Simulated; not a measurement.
# SiH2 (singlet): correlated methods under varied settings at distance Si1–H2 = 1.673 Å

Aim: run SiH2 (singlet) at one geometry under a spread of methods and options, and see what each costs and gives.

Program: an electronic-structure code, Gaussian basis. Level of theory: the settings change from run to run. These are calculated values, not measurements.

15 further runs of the same task are left out: 2 for a mislabelled method, 8 that didn't finish, 5 set aside as unsound or not needed.

**1. What is computed**

The geometry derives from a PBE0/def2-TZVP stationary point (not a proven minimum). One bond is set to the value named and the two fragments are kept rigid.

3 atoms, charge 0, spin multiplicity 1.

Atoms are counted from 1 here; the program's logs count them from 0.

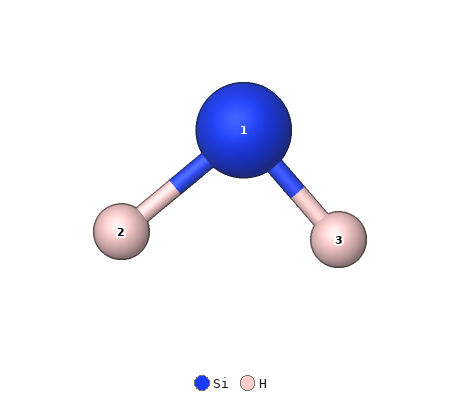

The structure; silicon blue, hydrogen pink; atoms are numbered from 1 in the order of the file.

**2. CCSD on UHF/cc-pVTZ**

The input, in.yaml:

```yaml
crystal:
  periodic: [false, false, false]
  atoms:
    - {symbol: Si, position_ang: [0.000000, -0.074932, 0.003528]}
    - {symbol: H, position_ang: [0.000000, 1.095541, -1.191848]}
    - {symbol: H, position_ang: [0.000000, 0.992372, 1.093540]}
basis:
  gaussian: {orbitals: cc-pVTZ}
magnetization: {spin_polarized: true, initial_magnetization: 0}
correlation: {method: ccsd, electrons: outside_noble_gas}
accuracy: high
```

The run is started by

```
$ dft run in.yaml --threads 1 --pin off --events-out ev --progress --plain --max-ram 2393MiB
```

The log of the run, shortened:

```text
Functional definition: HF
  name "HF"
  cite "Fock, Z. Phys. 61, 126 (1930) doi:10.1007/BF01340294"
  parent pbe
[...]
959 factors; integrals over basis functions are off by at most 3.6e-9 eV
[...]
mean field -7892.05368031 eV, -290.0276233253 hartree, gradient 6.6e-8 eV, S^2 0.388771; 6 other end points of the search recorded, 0 dependent functions left out
determinant -7892.05368031 eV, -290.0276233253 hartree, with singles and doubles -7895.76915870 eV, -290.1641646376 hartree
determinant -7890.51037479 eV, -289.9709078933 hartree, with singles and doubles -7894.03686973 eV, -290.1005041921 hartree
determinant -7891.95785498 eV, -290.0241018095 hartree, with singles and doubles -7895.81195419 eV, -290.1657373428 hartree
determinant -7892.05368031 eV, -290.0276233253 hartree, with singles and doubles -7895.69256863 eV, -290.1613500046 hartree
determinant -7891.95785498 eV, -290.0241018095 hartree, with singles and doubles -7895.70375157 eV, -290.1617609698 hartree
5 core orbitals not correlated: weight in the atoms' cores, before any rotation towards them, 1.000 or more for the frozen orbitals, at most 0.000 for the correlated occupied ones
reference -7891.95785498 eV, -290.0241018095 hartree; 3, 3 occupied and 54, 54 virtual orbitals, 959 factors
second order -2.98150895 eV of doubles, -0.00000000 eV of singles
cycle   1  -3.74589669 eV  change   -1.1e-7 eV  update   1.8e-6
[...]
cycle  13  -3.74589594 eV  change   2.1e-10 eV  update  3.1e-10
Total energy: -7895.70375092 eV, -290.1617609461 hartree
```

It took 7 s on 1 thread of Arm Neoverse V1, shared host; peak memory 0.28 GiB.

From the report: ⟨S²⟩ of the determinant 0.000 (pure singlet: 0.00); correlation -3.7459 eV; T1 0.015; largest double amplitude 0.10.

**3. CCSD on UHF/cc-pVDZ**

Edit in.yaml of step 2 so:

```diff
@@ -7,5 +7,5 @@
 basis:
-  gaussian: {orbitals: cc-pVTZ}
+  gaussian: {orbitals: cc-pVDZ, fitting: {mean_field: def2-universal-jkfit}}
 magnetization: {spin_polarized: true, initial_magnetization: 0}
-correlation: {method: ccsd, electrons: outside_noble_gas}
-accuracy: high
+correlation: {method: ccsd, electrons: valence}
+output: {forces: true}
```

Launched as before.

The log of the run, shortened:

```text
Functional definition: HF
  name "HF"
  cite "Fock, Z. Phys. 61, 126 (1930) doi:10.1007/BF01340294"
  parent pbe
[...]
164 factors; integrals over basis functions are off by at most 4.4e-1 eV
[...]
mean field -7891.73019140 eV, -290.0157353271 hartree, gradient 2.3e-6 eV, S^2 0.352129; 6 other end points of the search recorded, 0 dependent functions left out
determinant -7891.73019140 eV, -290.0157353271 hartree, with singles and doubles -7894.83920826 eV, -290.1299895892 hartree
determinant -7890.18550840 eV, -289.9589692739 hartree, with singles and doubles -7893.16372706 eV, -290.0684167910 hartree
determinant -7891.65413481 eV, -290.0129402991 hartree, with singles and doubles -7894.85586618 eV, -290.1306017568 hartree
determinant -7891.73019140 eV, -290.0157353271 hartree, with singles and doubles -7894.84832303 eV, -290.1303245510 hartree
determinant -7891.65413481 eV, -290.0129402991 hartree, with singles and doubles -7894.85588126 eV, -290.1306023108 hartree
5 core orbitals not correlated: weight in the atoms' cores, before any rotation towards them, 1.000 or more for the frozen orbitals, at most 0.000 for the correlated occupied ones
reference -7891.65413481 eV, -290.0129402991 hartree; 3, 3 occupied and 20, 20 virtual orbitals, 164 factors
second order -2.40459619 eV of doubles, -0.00000000 eV of singles
cycle   1  -3.20175015 eV  change   -3.7e-6 eV  update   9.6e-7
cycle   2  -3.20175267 eV  change   -2.5e-6 eV  update   5.3e-7
[...]
Total energy: -7894.85588748 eV, -290.1306025394 hartree
Atom 0 at     0.000000    -0.074932     0.003528 Å, force     0.000000     1.072652    -1.203140 eV/Å
Atom 1 at     0.000000     1.095541    -1.191848 Å, force    -0.000000    -1.123776     1.114143 eV/Å
Atom 2 at     0.000000     0.992372     1.093540 Å, force     0.000000     0.051123     0.088997 eV/Å
Dipole moment:    -0.000000    -0.026918     0.055577 e Å
```

It took 0.72 s on 1 thread of Arm Neoverse V1, shared host.

From the report: ⟨S²⟩ of the determinant 0.000 (pure singlet: 0.00); correlation -3.2018 eV; T1 0.015; largest double amplitude 0.10.

**4. CISD/aug-cc-pVDZ**

The input, in.yaml:

```yaml
crystal:
  periodic: [false, false, false]
  atoms:
    - {symbol: Si, position_ang: [0.000000, -0.074932, 0.003528]}
    - {symbol: H, position_ang: [0.000000, 1.095541, -1.191848]}
    - {symbol: H, position_ang: [0.000000, 0.992372, 1.093540]}
basis:
  gaussian: {orbitals: aug-cc-pVDZ}
correlation: {active_space: {ras: {orbitals: [8, 0, 37], electrons: 16, max_holes: 2, max_particles: 2}, fixed_orbitals: true}}
```

Launched as before.

The log of the run:

```text
Functional definition: HF
  name "HF"
  cite "Fock, Z. Phys. 61, 126 (1930) doi:10.1007/BF01340294"
  parent pbe
  exchange = exact_x
  correlation = 0
446 factors; integrals over basis functions are off by at most 9.8e-4 eV
mean field evaluation 1: about -7891.3023 eV, gradient 7.1e0 eV
mean field evaluation 2: about -7891.3023 eV, gradient 7.1e0 eV
mean field evaluation 4: about -7891.6733 eV, gradient 5.0e-1 eV
mean field evaluation 8: about -7891.6761 eV, gradient 1.9e-4 eV
mean field -7891.67608752 eV, -290.0137470464 hartree, gradient 2.5e-6 eV, S^2 0.000000; 0 other end points of the search recorded, 0 dependent functions left out
reference -7891.67608752 eV, -290.0137470464 hartree; 8, 8 occupied and 37, 37 virtual orbitals, 446 factors
state -7895.03835703 eV, -290.1373081718 hartree
Total energy: -7895.03835703 eV, -290.1373081718 hartree
```

Wall time 2.1 s (1 thread of Arm Neoverse V1, shared host).

From the report: 68,209 determinants.

**5. MRCISD+Q(relaxed)(6,7)/cc-pVDZ**

The input, in.yaml:

```yaml
crystal:
  periodic: [false, false, false]
  atoms:
    - {symbol: Si, position_ang: [0.000000, -0.074932, 0.003528]}
    - {symbol: H, position_ang: [0.000000, 1.095541, -1.191848]}
    - {symbol: H, position_ang: [0.000000, 0.992372, 1.093540]}
basis:
  gaussian: {orbitals: cc-pVDZ}
correlation: {method: fic_mrcisd_q_relaxed, electrons: outside_noble_gas, active_space: {window: {electrons: 6, orbitals: 7}, states: [{multiplicity: 1, weights: [1, 1, 0.5, 0.5]}, {multiplicity: 3, weights: [1]}]}}
```

Launched as before.

The log of the run:

```text
Functional definition: HF
  name "HF"
  cite "Fock, Z. Phys. 61, 126 (1930) doi:10.1007/BF01340294"
  parent pbe
  exchange = exact_x
  correlation = 0
514 factors; integrals over basis functions are off by at most 2.2e-7 eV
mean field evaluation 1: about -7891.3434 eV, gradient 7.0e0 eV
mean field evaluation 2: about -7891.3445 eV, gradient 7.0e0 eV
mean field evaluation 4: about -7891.6516 eV, gradient 4.2e-1 eV
mean field evaluation 8: about -7891.6529 eV, gradient 1.4e-4 eV
mean field -7891.65291023 eV, -290.0128952966 hartree, gradient 8.4e-7 eV, S^2 0.000000; 0 other end points of the search recorded, 0 dependent functions left out; unrestricted orbitals would lower it
reference -7891.65291023 eV, -290.0128952966 hartree; 8, 8 occupied and 20, 20 virtual orbitals, 514 factors
state -7893.04045050 eV, -290.0638864610 hartree
state -7890.50836848 eV, -289.9708341629 hartree
state -7888.67145041 eV, -289.9033286690 hartree
state -7887.53757991 eV, -289.8616596969 hartree
contracted CI cycle   1: correlation -0.00000000 eV, -0.0000000000 hartree, residual 9.69e0 eV
contracted CI cycle   2: correlation -1.73820290 eV, -0.0638777783 hartree, residual 2.32e0 eV
contracted CI cycle   3: correlation -1.83913654 eV, -0.0675870213 hartree, residual 7.16e-1 eV
contracted CI cycle   4: correlation -1.84966190 eV, -0.0679738210 hartree, residual 2.53e-1 eV
contracted CI cycle   5: correlation -1.85116896 eV, -0.0680292046 hartree, residual 1.07e-1 eV
contracted CI cycle   6: correlation -1.85140966 eV, -0.0680380502 hartree, residual 4.86e-2 eV
contracted CI cycle   7: correlation -1.85145782 eV, -0.0680398200 hartree, residual 1.98e-2 eV
contracted CI cycle   8: correlation -1.85146517 eV, -0.0680400899 hartree, residual 7.30e-3 eV
contracted CI cycle   9: correlation -1.85146626 eV, -0.0680401300 hartree, residual 2.89e-3 eV
contracted CI cycle  10: correlation -1.85146642 eV, -0.0680401361 hartree, residual 1.06e-3 eV
state -7893.04045050 eV, -290.0638864610 hartree; corrected -7894.97276029 eV, -290.1348975361 hartree
contracted CI cycle   1: correlation 0.00000000 eV, 0.0000000000 hartree, residual 9.33e0 eV
contracted CI cycle   2: correlation -1.80103254 eV, -0.0661867250 hartree, residual 2.16e0 eV
contracted CI cycle   3: correlation -1.89117963 eV, -0.0694995694 hartree, residual 6.67e-1 eV
contracted CI cycle   4: correlation -1.90005016 eV, -0.0698255554 hartree, residual 2.25e-1 eV
contracted CI cycle   5: correlation -1.90123206 eV, -0.0698689894 hartree, residual 8.67e-2 eV
contracted CI cycle   6: correlation -1.90140365 eV, -0.0698752952 hartree, residual 3.84e-2 eV
contracted CI cycle   7: correlation -1.90143670 eV, -0.0698765099 hartree, residual 1.64e-2 eV
contracted CI cycle   8: correlation -1.90144362 eV, -0.0698767643 hartree, residual 8.27e-3 eV
contracted CI cycle   9: correlation -1.90144541 eV, -0.0698768299 hartree, residual 4.52e-3 eV
contracted CI cycle  10: correlation -1.90144599 eV, -0.0698768514 hartree, residual 2.60e-3 eV
contracted CI cycle  11: correlation -1.90144620 eV, -0.0698768590 hartree, residual 1.61e-3 eV
contracted CI cycle  12: correlation -1.90144628 eV, -0.0698768618 hartree, residual 9.42e-4 eV
state -7890.50836848 eV, -289.9708341629 hartree; corrected -7892.50474908 eV, -290.0441997968 hartree
contracted CI cycle   1: correlation 0.00000000 eV, 0.0000000000 hartree, residual 8.90e0 eV
contracted CI cycle   2: correlation -1.78931670 eV, -0.0657561760 hartree, residual 2.27e0 eV
contracted CI cycle   3: correlation -1.89541505 eV, -0.0696552185 hartree, residual 8.09e-1 eV
contracted CI cycle   4: correlation -1.90954208 eV, -0.0701743770 hartree, residual 3.01e-1 eV
contracted CI cycle   5: correlation -1.91320842 eV, -0.0703091127 hartree, residual 3.58e-1 eV
contracted CI cycle   6: correlation -1.93977719 eV, -0.0712854969 hartree, residual 2.09e0 eV
contracted CI cycle   7: correlation -1.90944691 eV, -0.0701708797 hartree, residual 2.64e-1 eV
contracted CI cycle   8: correlation -1.91085387 eV, -0.0702225844 hartree, residual 1.08e-1 eV
contracted CI cycle   9: correlation -1.91115839 eV, -0.0702337754 hartree, residual 5.31e-2 eV
contracted CI cycle  10: correlation -1.91123069 eV, -0.0702364325 hartree, residual 2.55e-2 eV
contracted CI cycle  11: correlation -1.91127582 eV, -0.0702380908 hartree, residual 4.99e-2 eV
contracted CI cycle  12: correlation -1.91106482 eV, -0.0702303369 hartree, residual 1.20e-1 eV
contracted CI cycle  13: correlation -1.91122171 eV, -0.0702361022 hartree, residual 2.60e-2 eV
contracted CI cycle  14: correlation -1.91123770 eV, -0.0702366900 hartree, residual 1.18e-2 eV
contracted CI cycle  15: correlation -1.91124173 eV, -0.0702368380 hartree, residual 6.30e-3 eV
contracted CI cycle  16: correlation -1.91124268 eV, -0.0702368729 hartree, residual 2.88e-3 eV
contracted CI cycle  17: correlation -1.91124313 eV, -0.0702368894 hartree, residual 5.08e-3 eV
contracted CI cycle  18: correlation -1.91124138 eV, -0.0702368253 hartree, residual 1.09e-2 eV
contracted CI cycle  19: correlation -1.91124259 eV, -0.0702368695 hartree, residual 1.96e-3 eV
contracted CI cycle  20: correlation -1.91124267 eV, -0.0702368725 hartree, residual 7.89e-4 eV
state -7888.67145041 eV, -289.9033286690 hartree; corrected -7890.69197016 eV, -289.9775814001 hartree
contracted CI cycle   1: correlation 0.00000000 eV, 0.0000000000 hartree, residual 8.90e0 eV
contracted CI cycle   2: correlation -1.73145114 eV, -0.0636296558 hartree, residual 2.16e0 eV
contracted CI cycle   3: correlation -1.83004667 eV, -0.0672529748 hartree, residual 9.73e-1 eV
contracted CI cycle   4: correlation -1.85572271 eV, -0.0681965518 hartree, residual 5.99e-1 eV
contracted CI cycle   5: correlation -1.85914698 eV, -0.0683223913 hartree, residual 1.79e0 eV
contracted CI cycle   6: correlation -1.85329589 eV, -0.0681073679 hartree, residual 3.02e-1 eV
contracted CI cycle   7: correlation -1.85636905 eV, -0.0682203044 hartree, residual 1.81e-1 eV
contracted CI cycle   8: correlation -1.85738921 eV, -0.0682577944 hartree, residual 1.10e-1 eV
contracted CI cycle   9: correlation -1.85774345 eV, -0.0682708124 hartree, residual 6.40e-2 eV
contracted CI cycle  10: correlation -1.85787583 eV, -0.0682756774 hartree, residual 4.23e-2 eV
contracted CI cycle  11: correlation -1.85787302 eV, -0.0682755742 hartree, residual 3.30e-2 eV
contracted CI cycle  12: correlation -1.85787818 eV, -0.0682757638 hartree, residual 4.41e-2 eV
contracted CI cycle  13: correlation -1.85791339 eV, -0.0682770578 hartree, residual 1.64e-2 eV
contracted CI cycle  14: correlation -1.85791999 eV, -0.0682773002 hartree, residual 8.01e-3 eV
contracted CI cycle  15: correlation -1.85792156 eV, -0.0682773580 hartree, residual 3.83e-3 eV
contracted CI cycle  16: correlation -1.85792188 eV, -0.0682773696 hartree, residual 1.87e-3 eV
contracted CI cycle  17: correlation -1.85792188 eV, -0.0682773696 hartree, residual 1.79e-3 eV
contracted CI cycle  18: correlation -1.85792189 eV, -0.0682773702 hartree, residual 2.26e-3 eV
contracted CI cycle  19: correlation -1.85792196 eV, -0.0682773726 hartree, residual 6.66e-4 eV
state -7887.53757991 eV, -289.8616596969 hartree; corrected -7889.49685102 eV, -289.9336615820 hartree
state -7892.00741880 eV, -290.0259232461 hartree
contracted CI cycle   1: correlation -0.00000000 eV, -0.0000000000 hartree, residual 9.04e0 eV
contracted CI cycle   2: correlation -1.55802970 eV, -0.0572565356 hartree, residual 1.95e0 eV
contracted CI cycle   3: correlation -1.63052386 eV, -0.0599206468 hartree, residual 5.57e-1 eV
contracted CI cycle   4: correlation -1.63685786 eV, -0.0601534167 hartree, residual 1.80e-1 eV
contracted CI cycle   5: correlation -1.63759176 eV, -0.0601803871 hartree, residual 6.85e-2 eV
contracted CI cycle   6: correlation -1.63769486 eV, -0.0601841760 hartree, residual 2.92e-2 eV
contracted CI cycle   7: correlation -1.63771499 eV, -0.0601849159 hartree, residual 1.33e-2 eV
contracted CI cycle   8: correlation -1.63771910 eV, -0.0601850668 hartree, residual 5.78e-3 eV
contracted CI cycle   9: correlation -1.63771995 eV, -0.0601850979 hartree, residual 2.55e-3 eV
contracted CI cycle  10: correlation -1.63772011 eV, -0.0601851041 hartree, residual 1.19e-3 eV
state -7892.00741880 eV, -290.0259232461 hartree; corrected -7893.70886413 eV, -290.0884502087 hartree
Total energy: -7892.82019602 eV, -290.0557922582 hartree
```

Run time: 14 s. Hardware: 1 thread of Arm Neoverse V1, shared host.

From the report: 625 determinants; active occupations (of the averaged states) 1.96, 1.82, 1.25, 0.88, 0.04, 0.03, 0.01.

**6. CCSDT(Q)/B on RHF/cc-pVDZ**

The input, in.yaml:

```yaml
crystal:
  periodic: [false, false, false]
  atoms:
    - {symbol: Si, position_ang: [0.000000, -0.074932, 0.003528]}
    - {symbol: H, position_ang: [0.000000, 1.095541, -1.191848]}
    - {symbol: H, position_ang: [0.000000, 0.992372, 1.093540]}
basis:
  gaussian: {orbitals: cc-pVDZ}
magnetization: {spin_polarized: false}
correlation: {method: ccsdt_q_b, electrons: all}
output: {forces: true}
```

The command is unchanged.

The log of the run, shortened:

```text
Functional definition: HF
  name "HF"
  cite "Fock, Z. Phys. 61, 126 (1930) doi:10.1007/BF01340294"
  parent pbe
[...]
514 factors; integrals over basis functions are off by at most 2.2e-7 eV
[...]
mean field -7891.65291023 eV, -290.0128952966 hartree, gradient 8.4e-7 eV, S^2 0.000000; 0 other end points of the search recorded, 0 dependent functions left out; unrestricted orbitals would lower it
reference -7891.65291023 eV, -290.0128952966 hartree; 8, 8 occupied and 20, 20 virtual orbitals, 514 factors
second order -2.58200097 eV of doubles, -0.00000000 eV of singles
cycle   1  -3.10670713 eV  change   -5.2e-1 eV  update   6.8e-2
[...]
cycle  14  -3.44975494 eV  change    7.0e-8 eV  update   3.0e-7
perturbative correction -0.00270481 eV, -0.0000993998 hartree
[...]
Total energy: -7895.10536998 eV, -290.1397708520 hartree
Atom 0 at     0.000000    -0.074932     0.003528 Å, force    -0.000000     1.049480    -1.203821 eV/Å
Atom 1 at     0.000000     1.095541    -1.191848 Å, force     0.000000    -1.112725     1.107130 eV/Å
Atom 2 at     0.000000     0.992372     1.093540 Å, force    -0.000000     0.063245     0.096691 eV/Å
Dipole moment:     0.000000    -0.027409     0.054731 e Å
```

It took 56 s on 1 thread of Arm Neoverse V1, shared host; peak memory 0.46 GiB.

From the report: correlation -3.4525 eV; T1 0.009; largest double amplitude 0.11.

**7. The runs in one table**

Where basis and cores are those of an earlier FCI/cc-pVDZ run (-7894.9429 eV), and the state is the same kind, the miss against it is given.

| level | correlated | functions | energy (eV) | from FCI (meV) | time |
| --- | --- | --- | --- | --- | --- |
| CCSD on UHF/cc-pVTZ | outside noble gas | 62 | -7895.7038 |  | 7 s |
| CCSD on UHF/cc-pVDZ | valence | 28 | -7894.8559 | 87.0 | 0.72 s |
| CISD/aug-cc-pVDZ | all | 45 | -7895.0384 |  | 2.1 s |
| MRCISD+Q(relaxed)(6,7)/cc-pVDZ (mean of several states) | outside noble gas | 28 | -7892.8202 |  | 14 s |
| CCSDT(Q)/B on RHF/cc-pVDZ | all | 28 | -7895.1054 |  | 56 s |

**8. Outcome**

```
quantity                            value
    runs                                5
quickest      CCSD on UHF/cc-pVDZ, 0.72 s
 slowest  CCSDT(Q)/B on RHF/cc-pVDZ, 56 s
```

**Reading.** Total energies in different bases, with other cores or another treatment of relativity can't be set against each other. CCSDT(Q)/B on RHF/cc-pVDZ took 77 times as long as CCSD on UHF/cc-pVDZ; the jobs differ in more than the method.
